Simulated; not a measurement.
# Single-point calculation of SnO2

- system: SnO2 (P1, 6 atoms in the cell)
- method: DFT r2SCAN, scalar-relativistic, plane waves, PAW, no spin polarisation

The structure derives from a Materials Project entry. It belongs to a series of runs on one base structure; here: all atoms moved at random (sigma 0.22 A a component). Figures and captions count atoms from 1; the log counts them from 0 in places.

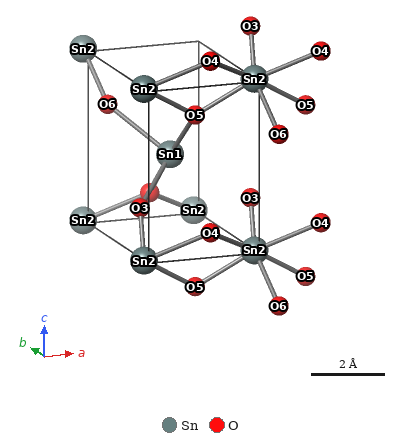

*The structure (ball-and-stick view of the cell of the calculation, set on other vectors, seen slightly off an axis; bonded neighbours outside the cell are drawn too; atoms are numbered from 1 in the order of the input). An atom can appear more than once, as a periodic image.*

### Input
```yaml
crystal:
  lattice:
    - [4.788004, 0.0, 0.0]
    - [0.0, 4.866582, 0.0]
    - [0.0, 0.0, 3.240898]
  atoms:
    - { symbol: Sn, position: [0.4972131517, 0.4907343076, 0.4656172347] }
    - { symbol: Sn, position: [0.0424740634, 0.0066681409, -0.0205563172] }
    - { symbol: O, position: [0.2162213548, 0.2695454818, 0.0400238647] }
    - { symbol: O, position: [0.8452566291, 0.1855827485, 0.4729758372] }
    - { symbol: O, position: [0.1477628132, 0.7996867471, 0.5006223283] }
    - { symbol: O, position: [0.7510719878, 0.747782574, 0.0413170523] }
basis:
  ecutwfc: 500
kpoints:
  mp_grid: { grid: [6, 6, 8] }
hamiltonian:
  xc: r2scan
scf:
  occupations: { method: gaussian, width: 0.05 }
output:
  forces: true
  stress: true
  eigenvalues: true
  write_density: true
  write_potential: true
  elf: true
  volumetric_format: npy
```

Hardware: 2 threads of Arm Neoverse V2, 24 GiB of memory available, shared host.

Run as:
```bash
dft run input.yaml --threads 2 --pin off --max-ram 5120MiB --backend cpu --events-out ev --progress --plain --runs-dir out
```

### The program's output
```
Engine: dft, aarch64-unknown-linux-gnu
Pseudopotentials: kind: paw
Pseudopotential: Sn, paw, valence charge 14, recommended cutoff 500 eV (meta_gga), Sn.paw
Pseudopotential: O, paw, valence charge 6, recommended cutoff 500 eV (meta_gga), O.paw
Functional definition: r2SCAN
  parameter k0 = 0.174
  parameter k1 = 0.065
  parameter a1 = 4.9479
  exchange = r2scan_x(k0 = k0, k1 = k1, a1 = a1)
  correlation = r2scan_c
Crystal: 6 atoms, lattice volume = 75.517 Å³
Basis set: ecut = 500 eV, 1931 PW (Γ), exchange–correlation on 144×144×96 points (64 copies of the dense FFT grid, shifted against one another)
Bands: 32, of which v1, the nominal top of the filled ones, is band 26 counted from 1 (25 counted from 0)
Symmetry: 1 space group operations
Space group: P1 (ITA 1), of the structure as read, at distance tolerance 4.2e-5 Å
k-points: 148 of 288 (time reversal used)
Non-local potential: Sn, projectors of the file, l = 0: 2, l = 1: 2, l = 2: 2, l = 3: 2
Non-local potential: O, projectors of the file, l = 0: 2, l = 1: 2, l = 2: 1
PAW form: soft (Blöchl's): semilocal exchange-correlation on the pseudo side does not see the compensation charge
PAW frozen core: Sn, regenerated for the run's functional (the file was generated under x = pbe(κ = 0.804, μ = 0.2195149727645171), c = pbe(β = 0.06672455060314922))
PAW frozen core: O, regenerated for the run's functional (the file was generated under x = pbe(κ = 0.804, μ = 0.2195149727645171), c = pbe(β = 0.06672455060314922))
PAW one-centre angular grid: Sn, 590 points (default); XC on 249 of its mesh's 2787 points in the sphere
PAW one-centre angular grid: O, 302 points (default); XC on 160 Gauss nodes
Initial density: superposition of atomic densities (neutral atoms: chi_scale 0, normalization atom), corrected by the library's trained network
Initial wavefunctions: pseudopotential atomic-orbital guess
Functional: x = r2scan, c = r2scan; τ floored in thin density (d = 2e-4 eV/Å³)
SCF iter   1: F=—  HF=-14343.840603 eV  |F-HF|=—  |Δ(HF+E_count)|=         —  Δρ=1.32e-2  dr2=1.57e-1  dr2_τ=3.98e-1  ethr=1.77e-3  ⟨swp⟩=6.3  Hψ=23116  notcnv=0  defer=52
preconditioner: auto → Resta (q_TF=auto, 2.564 Å⁻¹)  ε∞=3.5  [insulator: Δε(μ)=0.129 eV  Ē_g=19.517 eV  σ=0.050 eV  W_gap=0.92  n_scr=18 (ndim 8)  ℏωp=30.8 eV  f_vac=0.034  D(μ)=0.05/eV (n_scr^D=0)  ε∞_Penn≈3.5]
SCF iter   2: F=—  HF=-14343.929746 eV  |F-HF|=—  |Δ(HF+E_count)|=   8.91e-2  Δρ=7.31e-3  dr2=1.96e-2  dr2_τ=4.04e-3  ethr=3.01e-4  ⟨swp⟩=2.4  Hψ=8853  notcnv=0  defer=202
SCF iter   3: F=—  HF=-14343.929246 eV  |F-HF|=—  |Δ(HF+E_count)|=   5.00e-4  Δρ=3.22e-3  dr2=5.90e-3  dr2_τ=5.16e-4  ethr=3.77e-5  ⟨swp⟩=2.7  Hψ=7852  notcnv=0  defer=202
SCF iter   4: F=—  HF=-14343.928764 eV  |F-HF|=—  |Δ(HF+E_count)|=   4.81e-4  Δρ=8.64e-4  dr2=4.90e-4  dr2_τ=9.34e-5  ethr=1.13e-5  ⟨swp⟩=2.2  Hψ=6207  notcnv=0  defer=202
SCF iter   5: F=—  HF=-14343.928735 eV  |F-HF|=—  |Δ(HF+E_count)|=   2.90e-5  Δρ=2.88e-4  dr2=5.40e-5  dr2_τ=5.97e-6  ethr=9.42e-7  ⟨swp⟩=2.0  Hψ=6349  notcnv=0  defer=202
SCF iter   6: F=—  HF=-14343.928745 eV  |F-HF|=—  |Δ(HF+E_count)|=   1.03e-5  Δρ=1.87e-4  dr2=2.56e-5  dr2_τ=3.31e-6  ethr=1.04e-7  ⟨swp⟩=2.0  Hψ=6752  notcnv=0  defer=202
SCF iter   7: F=—  HF=-14343.928743 eV  |F-HF|=—  |Δ(HF+E_count)|=   2.46e-6  Δρ=4.86e-5  dr2=1.68e-6  dr2_τ=1.67e-7  ethr=4.93e-8  ⟨swp⟩=2.2  Hψ=6023  notcnv=0  defer=202
SCF iter   8: F=—  HF=-14343.928743 eV  |F-HF|=—  |Δ(HF+E_count)|=   1.68e-7  Δρ=1.59e-5  dr2=2.04e-7  dr2_τ=1.77e-8  ethr=3.23e-9  ⟨swp⟩=2.1  Hψ=6851  notcnv=0  defer=202
SCF iter   9: F=-14343.928743 eV  HF=-14343.928743 eV  |F-HF|=1.88e-9  |Δ(HF+E_count)|=   9.53e-9  Δρ=5.67e-6  dr2=2.36e-8  dr2_τ=1.05e-9  ethr=1.92e-10  ⟨swp⟩=15.5  Hψ=38019  notcnv=0
SCF 1 converged in 9 iterations: F = -14343.928743 eV  dr2 = 2.36e-8
  greatest PAW one-centre occupation: 0.996 electrons in one spin orbital (limit 2), on the Sn atom at site 1 (counted from 0), in its partial waves of l = 2
```

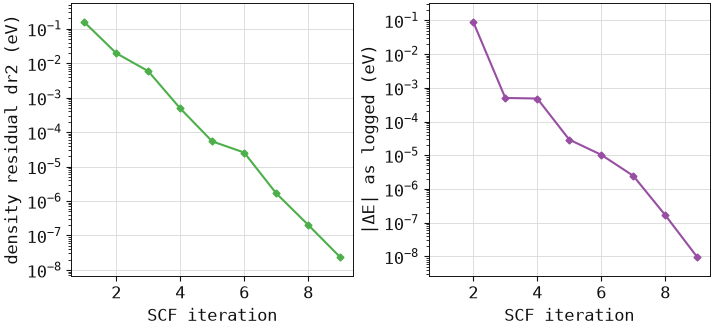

*Convergence of the self-consistent field: density residual dr2 and size of the energy change against the SCF iteration.*

The residual falls at every step.

```
SCF converged after 9 iterations
Free energy (F): -14343.928743 eV
Harris-Foulkes:  -14343.928743 eV  (|F-HF|=1.88e-9)
Internal energy: -14343.928676 eV  (E = F + TS)
E sigma→0 (E₀):  -14343.928710 eV
Entropy (-TS):   -0.000067 eV (-0.011 meV/atom)
Fermi energy:    8.827368 eV
--- Per-component energies (eV) ---
  E_band       = -196.021286
  E_kinetic    = 1092.037338
  E_local      = -3196.371542  (includes V_loc(G=0)·N_el)
  E_nonlocal   = 134.841393
  E_hartree    = 1635.323596
  E_xc         = -1038.237756
  E_vxc        = -625.874468  (∫ρ·V_xc dr)
  E_paw        = -8982.429154  (= ΣΔE_a)
  E_vpaw       = -911.039680  (= ΣTr[D̂ρ^β])
  E_aug_tail   = 0.004055  (compensation charges beyond the density's cutoff)
  E_vtau       = 39.730880  (kinetic-family band-sum trace: ∫τ·v_τ [+ j·A + Jᵃ·Aᵃ] dr)
  E_ewald      = -3990.439483
  E_core_change = 1.342876  (= ΣΔE_core)
  E_smearing   = -0.000067  (= −TS)
  E_closure    = -0.000000  (closes the sum)
  Σ components = -14343.928743   (vs F -14343.928743, Δ=0.00e0)
--- Forces (eV/Å), atoms counted from 1 ---
  atom   1  Sn     1.54958514     1.01178733     0.01096539
  atom   2  Sn   -14.64528328   -19.37017298    -2.58073912
  atom   3  O     18.85100584    24.22032005     2.61192579
  atom   4  O     -4.36520503     2.64955487     1.27287496
  atom   5  O      4.66609221    -3.68699854    -0.89330140
  atom   6  O     -6.05616761    -4.82446105    -0.42175165
  max |Σ_I F_I| component: 2.97e-5 eV/Å
--- Stress (GPa, compression-positive) ---
       20.282026      41.815044       2.596951
       41.815008      58.860209      11.167172
        2.596959      11.167179      16.675143
  P = ⅓ Tr σ = 31.9391 GPa (319.391 kbar)
--- Band table (eV; the first three rows and the last of 148) ---
  k-point 0: bands = ["-15.4551", "-13.4089", "-13.2188", "-13.1665", "-13.1257", "-13.0471", "-12.4829", "-11.7528", "-11.6418", "-11.5438", "-10.7173", "-9.5251", "-8.9739", "-6.5901", "0.0462", "3.6750", "4.0776", "4.6021", "5.6063", "6.3964", "6.9193", "7.2389", "7.3569", "7.7132", "7.9836", "8.3624", "8.8819", "14.1280", "15.1478", "16.1169", "17.3593", "18.5208"]
  k-point 1: bands = ["-15.4474", "-13.3806", "-13.2409", "-13.1660", "-13.1357", "-13.0457", "-12.4296", "-11.7838", "-11.7134", "-11.5876", "-10.6739", "-9.3769", "-8.7499", "-6.7245", "0.1238", "3.7548", "3.9013", "4.6264", "5.6342", "5.8267", "6.6457", "6.9528", "7.1118", "7.3276", "7.9877", "8.7590", "9.3379", "14.5711", "15.3818", "15.7388", "17.3227", "18.8092"]
  k-point 2: bands = ["-15.4291", "-13.3251", "-13.2844", "-13.1656", "-13.1560", "-13.0421", "-12.4875", "-11.8615", "-11.6672", "-11.5948", "-10.5085", "-9.1579", "-8.1870", "-7.1193", "0.3691", "3.4393", "3.9891", "4.5655", "4.7734", "5.7437", "5.9661", "6.4677", "6.7020", "7.2000", "7.9873", "8.5251", "10.2857", "14.5152", "15.7016", "16.2651", "17.6862", "19.3135"]
  k-point 147: bands = ["-15.3972", "-13.3849", "-13.2350", "-13.1929", "-13.1444", "-13.0320", "-12.8026", "-11.8385", "-11.6674", "-11.3346", "-9.7738", "-8.9927", "-7.9688", "-7.4151", "0.2835", "1.4611", "3.1523", "3.7182", "5.1144", "6.1330", "6.6092", "6.8638", "7.3092", "7.7711", "8.0914", "8.4655", "9.9248", "12.2981", "15.9169", "17.4083", "17.5909", "19.4070"]
```

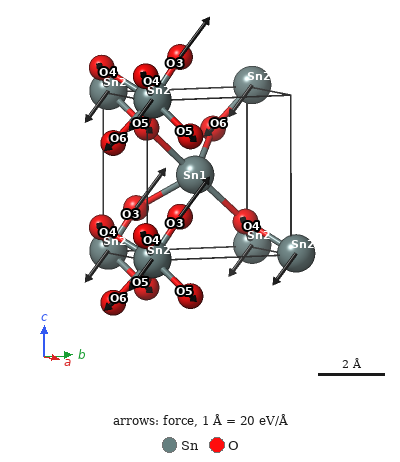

*Forces on the atoms as black arrows (ball-and-stick view of the cell of the calculation, set on other vectors, seen at an oblique angle; bonded neighbours outside the cell are drawn too; atoms are numbered from 1 in the order of the input); the smallest are left out.*

The largest act on O3 (30.80 eV/Å); Sn2 (24.42 eV/Å). The geometry is not a stationary point of this energy.

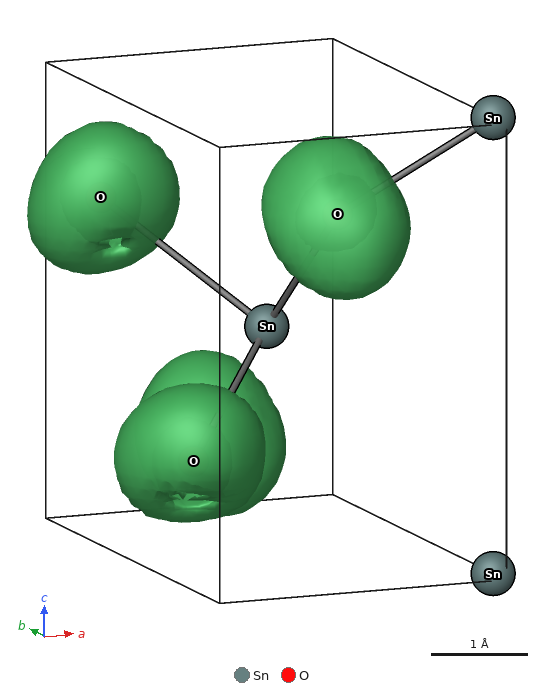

*Isosurface of the ELF at 0.75 (green), seen slightly off an axis. Core shells and regions of very low density are left out. Sticks mark near contacts. The outline is the cell set on symmetry axes.*

Values along the shortest contacts: Sn–O (1.54 Å): the ELF is about 0.25 at the midpoint. Core electrons are frozen (PAW), so the fields are smoothed inside the atomic spheres.

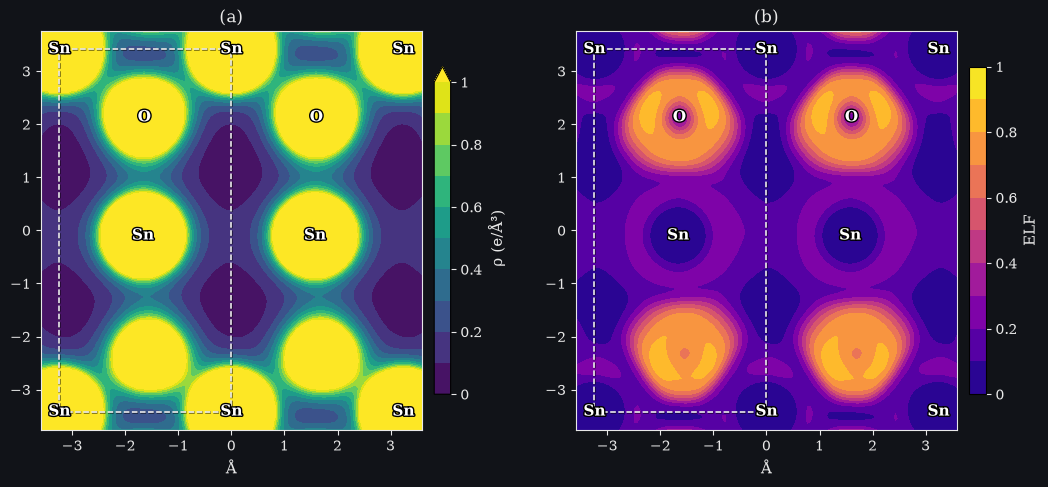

*(a) valence pseudo-density; (b) electron localisation function on the (011) plane of the conventional cell.*

Away from the nuclei the density in this plane falls to 0.04 e/Å³ at its lowest.

### Key numbers

| quantity | value |
| --- | --- |
| outcome | converged |
| space group (tolerance 0.01 Å) | P1 (1) |
| electrons treated | 52 |
| free energy | −14343.9287 eV |
| Fermi energy | 8.827 eV |
| gap on the k-point mesh | 0.12 eV |
| pressure | 31.94 GPa |
| largest force (length of the vector) | 30.803 eV/Å |
| wall time | 44 s (CPU time 88 s) |
| peak memory | 0.65 GiB |
